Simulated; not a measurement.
**NiNH₃ (triplet): geometry optimisation**

Where does this start of NiNH₃ (triplet) end when it is relaxed?

Computed with an electronic-structure code, Gaussian basis. Level: UKS PBE0/def2-TZVP.

## 1. Starting geometry

5 atoms, charge 0, spin multiplicity 3.

Atoms are counted from 1 here; the program's logs count them from 0.

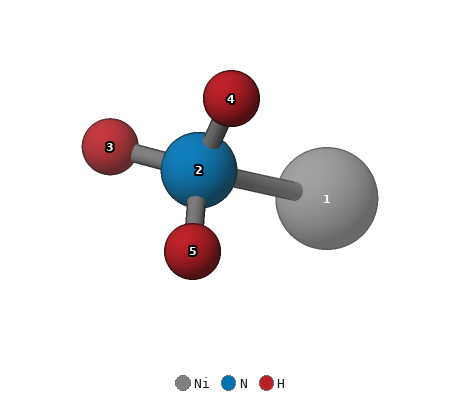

Start geometry, drawn with nickel grey, nitrogen blue, hydrogen red; atoms are numbered from 1 in the order of the file.

Geometry (Å):

```xyz
5

Ni   -0.5023    0.0048    0.0035
N     1.6681   -0.0158   -0.0116
H     2.0141   -0.9781   -0.0090
H     2.0335    0.4645    0.8140
H     2.0218    0.4561   -0.8471
```

The start was built by rule and, where that kept it together, relaxed with GFN2-xTB. Sticks and bond lists go by distance. 

## 2. The run

in.yaml

```yaml
crystal:
  periodic: [false, false, false]
  atoms:
    - {symbol: Ni, position_ang: [-0.502319, 0.004765, 0.003488]}
    - {symbol: N, position_ang: [1.668149, -0.015824, -0.011582]}
    - {symbol: H, position_ang: [2.014057, -0.978150, -0.009045]}
    - {symbol: H, position_ang: [2.033457, 0.464523, 0.813993]}
    - {symbol: H, position_ang: [2.021844, 0.456053, -0.847089]}
basis:
  gaussian: {orbitals: def2-TZVP}
magnetization: {spin_polarized: true, initial_magnetization: 2}
hamiltonian: {xc: pbe0}
relax: {f_tol: 0.004, max_steps: 80}
```

The run is started by

```bash
$ dft run in.yaml --threads 1 --pin off --events-out ev --progress --plain --max-ram 2176MiB
```

Log:

```text
Functional definition: PBE0
  name "PBE0"
  cite "Adamo & Barone, J. Chem. Phys. 110, 6158 (1999) doi:10.1063/1.478522"
  cite "Perdew, Burke & Ernzerhof, Phys. Rev. Lett. 77, 3865 (1996) doi:10.1103/PhysRevLett.77.3865"
  parent pbe
  parameter a = 0.25
  parameter kappa = 0.804
  parameter beta = 0.06672455060314922
  exchange = (1 - a)*pbe_x(kappa = kappa, mu = beta*pi^2/3) + a*exact_x
  correlation = pbe_c(beta = beta)
825 factors; their error is unknown
mean field evaluation 1: about -42564.6928 eV, gradient 6.2e1 eV
mean field evaluation 2: about -42102.7628 eV, gradient 3.7e2 eV
mean field evaluation 4: about -42572.8760 eV, gradient 2.2e1 eV
mean field evaluation 8: about -42574.1565 eV, gradient 4.1e-2 eV
mean field evaluation 16: about -42574.2644 eV, gradient 4.2e-3 eV
mean field evaluation 32: about -42574.2644 eV, gradient 7.0e-5 eV
mean field evaluation 64: about -42574.2428 eV, gradient 1.2e-3 eV
mean field evaluation 96: about -42574.2428 eV, gradient 1.9e-3 eV
mean field -42574.26443856 eV, -1564.5753602441 hartree, gradient 1.3e-6 eV, S^2 2.001465; 6 other end points of the search recorded, 0 dependent functions left out
the calculation of the forces begins
reference -42574.26447006 eV, -1564.5753614019 hartree; 20, 18 occupied and 74, 76 virtual orbitals, 825 factors
relax step   1: F+E_penalty+E_count = -42574.26443856 eV  Δ(F+E_penalty+E_count) = +0.000e0 eV  max|allowed force component| = 3.600e-1 eV/Å  Δτ_max = 0.0000 Å  (756 SCF iters, accepted)
these checks for a lower state are left out or cut short: starts, cluster_reference, orbital_swaps, neighbouring_geometries, increment
825 factors; their error is unknown
mean field evaluation 128: about -42574.2743 eV, gradient 1.9e-5 eV
mean field -42574.27430708 eV, -1564.5757229056 hartree, gradient 3.2e-7 eV, S^2 2.001490; 1 other end points of the search recorded, 0 dependent functions left out
the calculation of the forces begins
reference -42574.27433858 eV, -1564.5757240631 hartree; 20, 18 occupied and 74, 76 virtual orbitals, 825 factors
relax step   2: F+E_penalty+E_count = -42574.27430708 eV  Δ(F+E_penalty+E_count) = -9.869e-3 eV  max|allowed force component| = 1.770e-1 eV/Å  Δτ_max = 0.0137 Å  (320 SCF iters, accepted)
these checks for a lower state are left out or cut short: starts, cluster_reference, orbital_swaps, neighbouring_geometries, increment
825 factors; their error is unknown
mean field evaluation 160: about -42574.2756 eV, gradient 1.9e-5 eV
mean field -42574.27561695 eV, -1564.5757710426 hartree, gradient 4.1e-7 eV, S^2 2.001527; 1 other end points of the search recorded, 0 dependent functions left out
the calculation of the forces begins
reference -42574.27564843 eV, -1564.5757721992 hartree; 20, 18 occupied and 74, 76 virtual orbitals, 825 factors
relax step   3: F+E_penalty+E_count = -42574.27561695 eV  Δ(F+E_penalty+E_count) = -1.310e-3 eV  max|allowed force component| = 2.689e-1 eV/Å  Δτ_max = 0.0184 Å  (384 SCF iters, accepted)
these checks for a lower state are left out or cut short: starts, cluster_reference, orbital_swaps, neighbouring_geometries, increment
825 factors; their error is unknown
mean field evaluation 192: about -42574.2780 eV, gradient 1.7e-3 eV
mean field -42574.27802539 eV, -1564.5758595509 hartree, gradient 5.1e-6 eV, S^2 2.001541; 1 other end points of the search recorded, 0 dependent functions left out
the calculation of the forces begins
reference -42574.27805687 eV, -1564.5758607080 hartree; 20, 18 occupied and 74, 76 virtual orbitals, 825 factors
relax step   4: F+E_penalty+E_count = -42574.27802539 eV  Δ(F+E_penalty+E_count) = -2.408e-3 eV  max|allowed force component| = 8.668e-3 eV/Å  Δτ_max = 0.0157 Å  (237 SCF iters, accepted)
these checks for a lower state are left out or cut short: starts, cluster_reference, orbital_swaps, neighbouring_geometries, increment
825 factors; their error is unknown
mean field evaluation 224: about -42574.2780 eV, gradient 2.6e-6 eV
mean field -42574.27803303 eV, -1564.5758598318 hartree, gradient 2.7e-6 eV, S^2 2.001538; 1 other end points of the search recorded, 0 dependent functions left out
the calculation of the forces begins
reference -42574.27806452 eV, -1564.5758609888 hartree; 20, 18 occupied and 74, 76 virtual orbitals, 825 factors
relax step   5: F+E_penalty+E_count = -42574.27803303 eV  Δ(F+E_penalty+E_count) = -7.642e-6 eV  max|allowed force component| = 6.140e-4 eV/Å  Δτ_max = 0.0015 Å  (263 SCF iters, accepted)
825 factors; their error is unknown
mean field evaluation 256: about -42574.2780 eV, gradient 7.1e-3 eV
mean field evaluation 288: about -42574.2267 eV, gradient 2.0e-1 eV
mean field evaluation 320: about -42574.2624 eV, gradient 6.1e-2 eV
mean field -42574.27803303 eV, -1564.5758598318 hartree, gradient 2.7e-6 eV, S^2 2.001538; 8 other end points of the search recorded, 0 dependent functions left out
the calculation of the forces begins
reference -42574.27806452 eV, -1564.5758609888 hartree; 20, 18 occupied and 74, 76 virtual orbitals, 825 factors
Total energy: -42574.27806452 eV, -1564.5758609888 hartree
Atom 0 at    -0.461616     0.004375     0.003205 Å, force     0.000397    -0.000004    -0.000002 eV/Å
Atom 1 at     1.645959    -0.015611    -0.011428 Å, force    -0.000614    -0.000020     0.000033 eV/Å
Atom 2 at     2.008004    -0.964946    -0.009095 Å, force     0.000059    -0.000590     0.000005 eV/Å
Atom 3 at     2.027147     0.457972     0.802657 Å, force     0.000076     0.000300     0.000520 eV/Å
Atom 4 at     2.015693     0.449576    -0.835574 Å, force     0.000082     0.000315    -0.000556 eV/Å
Dipole moment:     0.965880    -0.009161    -0.006706 e Å
```

It took 9.9 min on 1 thread of Arm Neoverse N1, shared host; peak memory 0.29 GiB.

Relaxation path:

```tsv
step	energy from step 1 (eV)	largest force component (eV/Å)
1	0.0000	0.3600
2	-0.0099	0.1770
3	-0.0112	0.2689
4	-0.0136	0.0087
5	-0.0136	0.0006
```

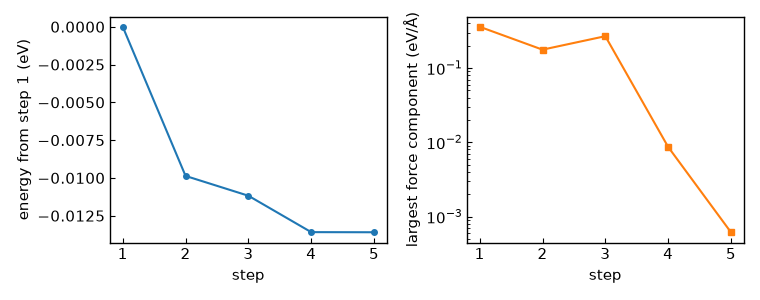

Energy and largest force along the relaxation.

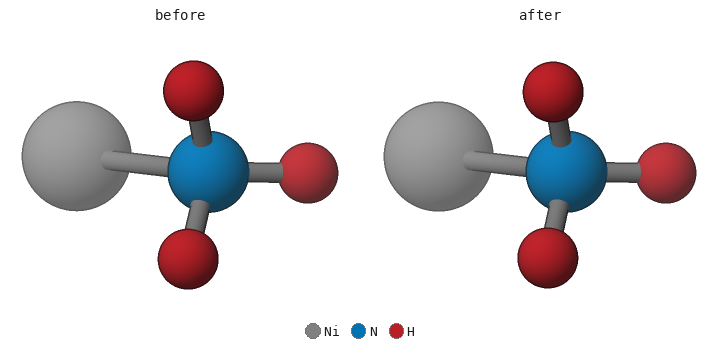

The geometry before (left) and after (right).

Bond lengths before and after, largest changes first:

```tsv
bond	before (Å)	after (Å)	change (Å)
Ni1–N2	2.171	2.108	-0.063
N2–H5	1.023	1.016	-0.007
N2–H4	1.023	1.016	-0.007
N2–H3	1.023	1.016	-0.007
```

Mulliken charges at the end point, from the report:

```tsv
atom	value (e)
Ni1	-0.17
N2	-0.63
H3	0.26
H4	0.26
H5	0.26
```

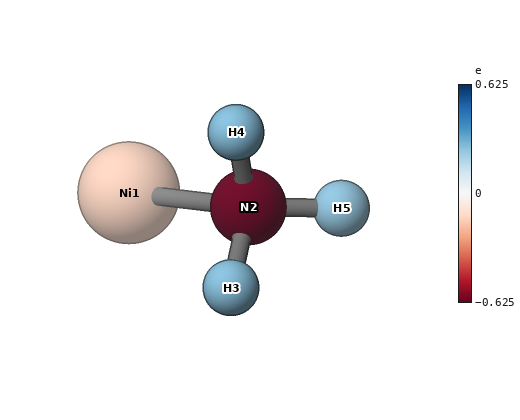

Mulliken charges at the end point, from the report, as colours on the atoms.

At the end: Bond lengths: Ni1–N2 2.108 Å, N2–H3 1.016 Å, N2–H4 1.016 Å, N2–H5 1.016 Å. Angles: Ni1–N2–H3 111.4°, Ni1–N2–H4 111.4°, Ni1–N2–H5 111.4°, H3–N2–H4 107.5°, H3–N2–H5 107.5°, H4–N2–H5 107.5°.

## 3. What came out

| quantity | value |
| --- | --- |
| steps | 5 |
| energy gained | 0.014 eV |
| shift from the start (rms) | 0.024 Å |
| total energy | -42574.2781 eV |
| dipole moment | 4.64 D |
| ⟨S²⟩ | 2.002 |

In words: The bonds of the start are those of the end. Ni1–N2 went from 2.171 to 2.108 Å. No vibrations were run, so this is a stationary point, not a proven minimum, and this spin need not be the ground state's.
